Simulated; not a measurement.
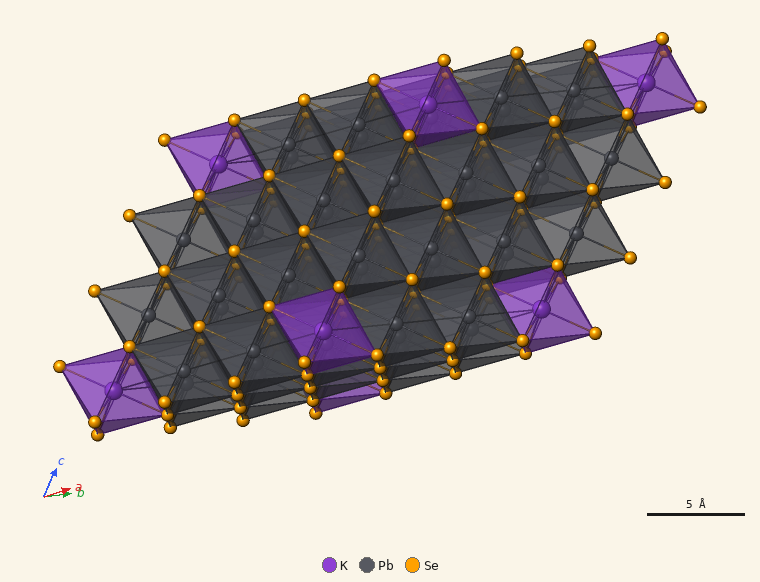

Figure 1. The structure as given in the input (polyhedral view of the cell of the calculation, seen at an oblique angle; polyhedra are completed across the faces of the cell). An atom can appear more than once, as a periodic image.

**KPb$_{26}$Se$_{27}$ (charge −1): geometry relaxation (part 1 of 4)**

KPb$_{26}$Se$_{27}$ (defect cell, 54 atoms in the cell, total charge −1), computed with DFT, PBE, plane-wave PAW, default files, scalar-relativistic, no spin polarisation.

The structure derives from an entry of the Crystallography Open Database. It belongs to a series of runs on one base structure; here: K on a Pb site, charge -1, ions relaxed.

### What the program printed
```
Warning: output.stress: scf.convergence.dr2_threshold = 1e-7 eV (the SCF's general default) is looser than the 5.4e-9 eV advised for a printed stress (1e-10 eV for each atom of the cell: 54). What an SCF threshold leaves in a stress goes as its square root, and in the free energy as the threshold itself, and one threshold admits the most on a small cell: of the crystals measured, under no hybrid functional and no lock of the moments, on runs that ended without the residual-converged pass, on stresses that held no estimate of that error, the worst erred by over 100 MPa in a component at 1e-7 eV an atom and by under 5 at 1e-10. Every solve of this run answers to scf.convergence.dr2_threshold, and the tensor of one is reported: a single SCF on the reported geometry and on this run's grids (its basis.xc_grid and basis.ecutrho_ratio typed), with scf.convergence.dr2_threshold at 5.4e-9 eV or tighter, prints it and tightens no other solve. Else set scf.convergence.dr2_threshold to 5.4e-9 eV or tighter. The threshold is an SCF's pass mark: one that does not reach it within its budget of iterations ends unconverged, or closes short of it on a stop that the run arms, and scf.convergence.dr2_threshold's page says what that costs each kind of run
Pb: output.efg is read without spin–orbit coupling, which moves field gradients at and beside such atoms by some per cent and up to a factor of two; PAW files take it under magnetization.noncollinear and magnetization.spin_orbit
Engine: dft, x86_64-unknown-linux-gnu
Pseudopotentials: kind: paw
Pseudopotential: K, paw, valence charge 9, recommended cutoff 420 eV (normal), K.paw
Pseudopotential: Pb, paw, valence charge 14, recommended cutoff 420 eV (normal), Pb.paw
Pseudopotential: Se, paw, valence charge 16, recommended cutoff 420 eV (normal), Se.paw
Functional definition: PBE
  parameter kappa = 0.804
  parameter beta = 0.06672455060314922
  exchange = pbe_x(kappa = kappa, mu = beta*pi^2/3)
  correlation = pbe_c(beta = beta)
Crystal: 54 atoms, lattice volume = 1548.227 Å³
Basis set: ecut = 420 eV, 30395 PW (Γ), exchange–correlation on 180×180×180 points (8 copies of the dense FFT grid, shifted against one another)
Bands: 484, of which v1, the nominal top of the filled ones, is band 403 counted from 1 (402 counted from 0)
Symmetry: 48 space group operations
Space group: Fm-3m (ITA 225), of the structure as read, at distance tolerance 1.2e-4 Å
k-points: 3 of 8
Non-local potential: K, projectors of the file, l = 0: 3, l = 1: 2, l = 2: 2
Non-local potential: Pb, projectors of the file, l = 0: 2, l = 1: 2, l = 2: 2, l = 3: 2
Non-local potential: Se, projectors of the file, l = 0: 2, l = 1: 2, l = 2: 3, l = 3: 1
PAW form: soft (Blöchl's): semilocal exchange-correlation on the pseudo side does not see the compensation charge
PAW one-centre angular grid: K, 110 points (default); XC on 64 Gauss nodes
PAW one-centre angular grid: Pb, 590 points (default); XC on 64 Gauss nodes
PAW one-centre angular grid: Se, 590 points (default); XC on 64 Gauss nodes
Initial density: superposition of atomic densities (neutral atoms scaled as one to the charged cell's electrons: chi_scale 0, normalization atom), corrected by the library's trained network
Initial wavefunctions: pseudopotential atomic-orbital guess
Functional: x = pbe(κ = 0.804, μ = 0.2195149727645171), c = pbe(β = 0.06672455060314922)
SCF iter   1: F=—  HF=-458791.621141 eV  |F-HF|=—  |Δ(HF+E_count)|=         —  Δρ=3.05e-3  dr2=1.55e-1  ethr=1.77e-3  ⟨swp⟩=6.0  Hψ=5713  notcnv=0  defer=22
preconditioner: auto → Resta (q_TF=auto, 2.447 Å⁻¹)  ε∞=3.3  [insulator: Δε(μ)=0.398 eV  Ē_g=14.448 eV  σ=0.010 eV  W_gap=1.00  n_scr=386 (ndim 8)  ℏωp=21.8 eV  f_vac=0.022  D(μ)=0.00/eV (n_scr^D=0)  ε∞_Penn≈3.3]
SCF iter   2: F=—  HF=-458791.559351 eV  |F-HF|=—  |Δ(HF+E_count)|=   6.18e-2  Δρ=1.55e-3  dr2=2.87e-2  ethr=1.92e-5  ⟨swp⟩=2.3  Hψ=2099  notcnv=0  defer=218
SCF iter   3: F=—  HF=-458791.543442 eV  |F-HF|=—  |Δ(HF+E_count)|=   1.59e-2  Δρ=3.42e-4  dr2=1.33e-3  ethr=3.56e-6  ⟨swp⟩=2.0  Hψ=2060  notcnv=0  defer=218
SCF iter   4: F=—  HF=-458791.543786 eV  |F-HF|=—  |Δ(HF+E_count)|=   3.44e-4  Δρ=8.90e-5  dr2=2.49e-4  ethr=1.65e-7  ⟨swp⟩=2.0  Hψ=2443  notcnv=0  defer=218
SCF iter   5: F=—  HF=-458791.543748 eV  |F-HF|=—  |Δ(HF+E_count)|=   3.78e-5  Δρ=3.24e-5  dr2=8.36e-5  ethr=3.09e-8  ⟨swp⟩=2.0  Hψ=2443  notcnv=0  defer=218
SCF iter   6: F=-458791.543738 eV  HF=-458791.543738 eV  |F-HF|=3.66e-7  |Δ(HF+E_count)|=   1.06e-5  Δρ=1.13e-5  dr2=3.16e-6  ethr=2.79e-9  ⟨swp⟩=3.0  Hψ=3988  notcnv=0
SCF 1 converged in 6 iterations: F = -458791.543738 eV  dr2 = 3.16e-6
  greatest PAW one-centre occupation: 1.000 electrons in one spin orbital (limit 2), on the Se atom at site 49 (counted from 0), in its partial waves of l = 2
relax step   1: F+E_penalty+E_count = -458791.54373815 eV  Δ(F+E_penalty+E_count) = +0.000e0 eV  max|allowed force component| = 4.387e-1 eV/Å  Δτ_max = 0.0000 Å  (6 SCF iters, dr2 threshold 2.25e-5 eV, accepted)
Initial density: handed on by an earlier stage of this run
Initial wavefunctions: those handed on with the density
iter 1 solved again at ethr=3.59e-5 eV; its pass at ethr=3.10e-3 eV (dr2=2.89e-1 eV) is discarded
SCF iter   1: F=—  HF=-458791.670895 eV  |F-HF|=—  |Δ(HF+E_count)|=         —  Δρ=2.93e-3  dr2=2.86e-1  ethr=3.59e-5  ⟨swp⟩=2.0  Hψ=4762  notcnv=0  defer=218
preconditioner: auto → Resta (q_TF=auto, 2.447 Å⁻¹)  ε∞=3.3  [insulator: Δε(μ)=0.441 eV  Ē_g=14.499 eV  σ=0.010 eV  W_gap=1.00  n_scr=386 (ndim 8)  ℏωp=21.8 eV  f_vac=0.022  D(μ)=0.00/eV (n_scr^D=0)  ε∞_Penn≈3.3]
SCF iter   2: F=—  HF=-458791.613471 eV  |F-HF|=—  |Δ(HF+E_count)|=   5.74e-2  Δρ=1.52e-3  dr2=4.39e-2  ethr=3.55e-5  ⟨swp⟩=2.0  Hψ=1484  notcnv=0  defer=218
SCF iter   3: F=—  HF=-458791.602690 eV  |F-HF|=—  |Δ(HF+E_count)|=   1.08e-2  Δρ=6.09e-4  dr2=1.23e-2  ethr=5.45e-6  ⟨swp⟩=2.0  Hψ=2168  notcnv=0  defer=218
SCF iter   4: F=—  HF=-458791.600295 eV  |F-HF|=—  |Δ(HF+E_count)|=   2.39e-3  Δρ=1.55e-4  dr2=6.93e-4  ethr=1.52e-6  ⟨swp⟩=2.0  Hψ=2348  notcnv=0  defer=218
SCF iter   5: F=—  HF=-458791.601071 eV  |F-HF|=—  |Δ(HF+E_count)|=   7.75e-4  Δρ=6.84e-5  dr2=1.15e-4  ethr=8.60e-8  ⟨swp⟩=2.0  Hψ=2468  notcnv=0  defer=218
SCF iter   6: F=-458791.601070 eV  HF=-458791.601069 eV  |F-HF|=1.83e-6  |Δ(HF+E_count)|=   2.03e-6  Δρ=2.09e-5  dr2=1.04e-5  ethr=1.49e-9  ⟨swp⟩=2.7  Hψ=5118  notcnv=0
SCF 2 converged in 6 iterations: F = -458791.601070 eV  dr2 = 1.04e-5
  greatest PAW one-centre occupation: 1.000 electrons in one spin orbital (limit 2), on the Se atom at site 40 (counted from 0), in its partial waves of l = 2
relax step   2: F+E_penalty+E_count = -458791.60107049 eV  Δ(F+E_penalty+E_count) = -5.733e-2 eV  max|allowed force component| = 3.213e-1 eV/Å  Δτ_max = 0.1444 Å  (6 SCF iters, dr2 threshold 1.20e-5 eV, accepted)
SCF iter   1: F=—  HF=-458791.700841 eV  |F-HF|=—  |Δ(HF+E_count)|=         —  Δρ=1.27e-3  dr2=7.78e-2  ethr=6.21e-5  ⟨swp⟩=6.0  Hψ=2747  notcnv=0  defer=218
preconditioner: auto → Resta (q_TF=auto, 2.447 Å⁻¹)  ε∞=3.3  [insulator: Δε(μ)=0.423 eV  Ē_g=14.494 eV  σ=0.010 eV  W_gap=1.00  n_scr=386 (ndim 8)  ℏωp=21.8 eV  f_vac=0.022  D(μ)=0.00/eV (n_scr^D=0)  ε∞_Penn≈3.3]
SCF iter   2: F=—  HF=-458791.687506 eV  |F-HF|=—  |Δ(HF+E_count)|=   1.33e-2  Δρ=6.73e-4  dr2=9.08e-3  ethr=9.65e-6  ⟨swp⟩=2.0  Hψ=1705  notcnv=0  defer=218
SCF iter   3: F=—  HF=-458791.685543 eV  |F-HF|=—  |Δ(HF+E_count)|=   1.96e-3  Δρ=2.91e-4  dr2=2.48e-3  ethr=1.13e-6  ⟨swp⟩=2.0  Hψ=2151  notcnv=0  defer=218
SCF iter   4: F=—  HF=-458791.685830 eV  |F-HF|=—  |Δ(HF+E_count)|=   2.87e-4  Δρ=7.16e-5  dr2=1.15e-4  ethr=3.07e-7  ⟨swp⟩=2.0  Hψ=2161  notcnv=0  defer=218
SCF iter   5: F=—  HF=-458791.685838 eV  |F-HF|=—  |Δ(HF+E_count)|=   7.66e-6  Δρ=3.11e-5  dr2=1.62e-5  ethr=1.43e-8  ⟨swp⟩=2.0  Hψ=2443  notcnv=0  defer=218
SCF iter   6: F=-458791.685841 eV  HF=-458791.685840 eV  |F-HF|=7.68e-7  |Δ(HF+E_count)|=   2.16e-6  Δρ=8.78e-6  dr2=1.64e-6  ethr=8.00e-10  ⟨swp⟩=4.0  Hψ=4951  notcnv=0
SCF 3 converged in 6 iterations: F = -458791.685841 eV  dr2 = 1.64e-6
relax step   3: F+E_penalty+E_count = -458791.68584081 eV  Δ(F+E_penalty+E_count) = -8.477e-2 eV  max|allowed force component| = 3.823e-2 eV/Å  Δτ_max = 0.0595 Å  (6 SCF iters, dr2 threshold 6.45e-6 eV, accepted)
SCF iter   1: F=—  HF=-458791.686334 eV  |F-HF|=—  |Δ(HF+E_count)|=         —  Δρ=1.38e-4  dr2=1.34e-3  ethr=1.76e-6  ⟨swp⟩=5.0  Hψ=2536  notcnv=0  defer=218
preconditioner: auto → Resta (q_TF=auto, 2.447 Å⁻¹)  ε∞=3.3  [insulator: Δε(μ)=0.426 eV  Ē_g=14.494 eV  σ=0.010 eV  W_gap=1.00  n_scr=386 (ndim 8)  ℏωp=21.8 eV  f_vac=0.022  D(μ)=0.00/eV (n_scr^D=0)  ε∞_Penn≈3.3]
SCF iter   2: F=—  HF=-458791.686096 eV  |F-HF|=—  |Δ(HF+E_count)|=   2.38e-4  Δρ=7.63e-5  dr2=1.29e-4  ethr=1.66e-7  ⟨swp⟩=2.0  Hψ=2017  notcnv=0  defer=218
SCF iter   3: F=—  HF=-458791.686096 eV  |F-HF|=—  |Δ(HF+E_count)|=   5.85e-8  Δρ=3.91e-5  dr2=3.61e-5  ethr=1.60e-8  ⟨swp⟩=2.0  Hψ=2107  notcnv=0  defer=218
SCF iter   4: F=—  HF=-458791.686923 eV  |F-HF|=—  |Δ(HF+E_count)|=   8.27e-4  Δρ=1.18e-5  dr2=4.22e-6  ethr=4.48e-9  ⟨swp⟩=2.0  Hψ=1624  notcnv=0  defer=218
SCF iter   5: F=—  HF=-458791.686923 eV  |F-HF|=—  |Δ(HF+E_count)|=   6.31e-7  Δρ=4.78e-6  dr2=4.29e-7  ethr=5.23e-10  ⟨swp⟩=2.0  Hψ=2323  notcnv=0  defer=218
SCF iter   6: F=-458791.686923 eV  HF=-458791.686923 eV  |F-HF|=3.19e-8  |Δ(HF+E_count)|=   1.67e-7  Δρ=1.49e-6  dr2=3.52e-8  ethr=1.24e-11  ⟨swp⟩=4.0  Hψ=4910  notcnv=0
SCF 4 converged in 6 iterations: F = -458791.686923 eV  dr2 = 3.52e-8
relax step   4: F+E_penalty+E_count = -458791.68692344 eV  Δ(F+E_penalty+E_count) = -1.083e-3 eV  max|allowed force component| = 1.406e-2 eV/Å  Δτ_max = 0.0071 Å  (6 SCF iters, accepted)
```

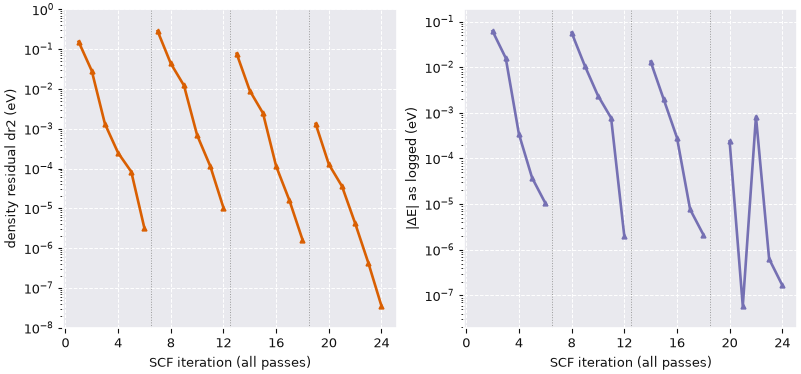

Figure 2. Convergence of the self-consistent field: density residual dr2 and size of the energy change against the SCF iteration. The dotted lines part the SCF passes of the relaxation: geometry steps, rejected trials and re-solves on a re-selected basis. The passes take 6, 6, 6 and 6 iterations.

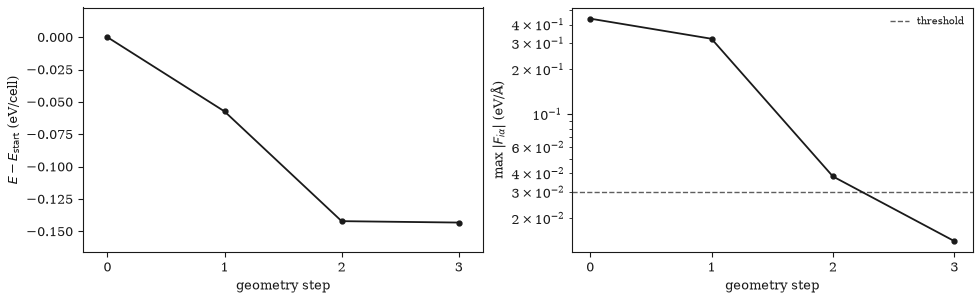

Figure 3. Progress of the relaxation, step by step (the first geometry is step 0 here and step 1 in the log).

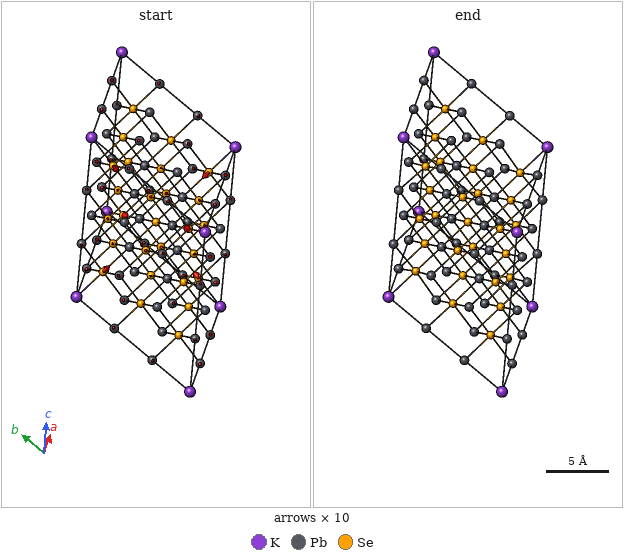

Figure 4. Before (left) and after (right) the relaxation, at one scale (ball-and-stick view of the cell of the calculation, seen at an oblique angle). The red arrows give the displacements, magnified 10 times. The largest moves, 0.087 Å, are those of Se30, Se34, Se36, Se46, Se48 and Se52. By element the largest moves are Se 0.087 Å, Pb 0.027 Å. K stays in place. The lattice vectors keep their values. Distances before and after: K1–Se30 3.061 → 3.147 Å, Pb15–Se30 3.061 → 2.986 Å, Pb10–Se30 3.061 → 3.043 Å, Pb11–Se35 3.061 → 3.054 Å. Among the angles that change: Pb4–Se30–Pb12 180.0° → 176.0°, Se48–Pb19–Se52 90.0° → 94.0°, Se39–Pb19–Se52 180.0° → 177.4°. Over 3 geometry steps the energy falls by 0.143 eV per cell of the calculation. Largest force component: 0.44 eV/Å at the start, 0.014 eV/Å at the end. (Atoms are counted from 1 in the order of the input.)

```
NSCF: frozen V_eff on 3 k-points
the band table was solved once a step of the walk had ended and its energy, with any forces and stress, was formed, with the checks that follow a solve (4884 applications of the Hamiltonian). They found nothing against the state; the energy, forces and stress were not computed again (output.eigenvalues in the input reference)
SCF converged after 6 iterations
Free energy (F): -458791.686923 eV
Harris-Foulkes:  -458791.686923 eV  (|F-HF|=3.19e-8)
Internal energy: -458791.686923 eV  (E = F + TS)
E sigma→0 (E₀):  -458791.686923 eV
Fermi energy:    9.080166 eV
--- Per-component energies (eV) ---
  E_band       = -11549.668769
  E_kinetic    = 10952.884795
  E_local      = -95144.120993  (includes V_loc(G=0)·N_el)
  E_nonlocal   = -6977.509580
  E_hartree    = 44318.589875
  E_xc         = -8723.095648
  E_vxc        = -6299.035175  (∫ρ·V_xc dr)
  E_paw        = -322873.966930  (= ΣΔE_a)
  E_vpaw       = -2719.056202  (= ΣTr[D̂ρ^β])
  E_aug_tail   = -0.013933  (compensation charges beyond the density's cutoff)
  E_ewald      = -80344.454511
  E_smearing   = -0.000000  (= −TS)
  E_closure    = 0.000000  (closes the sum)
  E_deformation_potential = -14.234875  (in the stress; not in F)
  Σ components = -458791.686923   (vs F -458791.686923, Δ=0.00e0)
```

Run time: the run behind this (54 atoms in its input) took 2.8 min (wall time) on 4 threads of Intel Xeon Platinum 8259CL (Skylake/Cascade Lake), with a peak memory of 7.7 GiB. Launch command: `dft run input.yaml --threads 4 --pin off --max-ram 10240MiB --backend cpu --events-out ev --progress --plain --runs-dir out`. The host was shared, so the time is rough. The program was a development build.
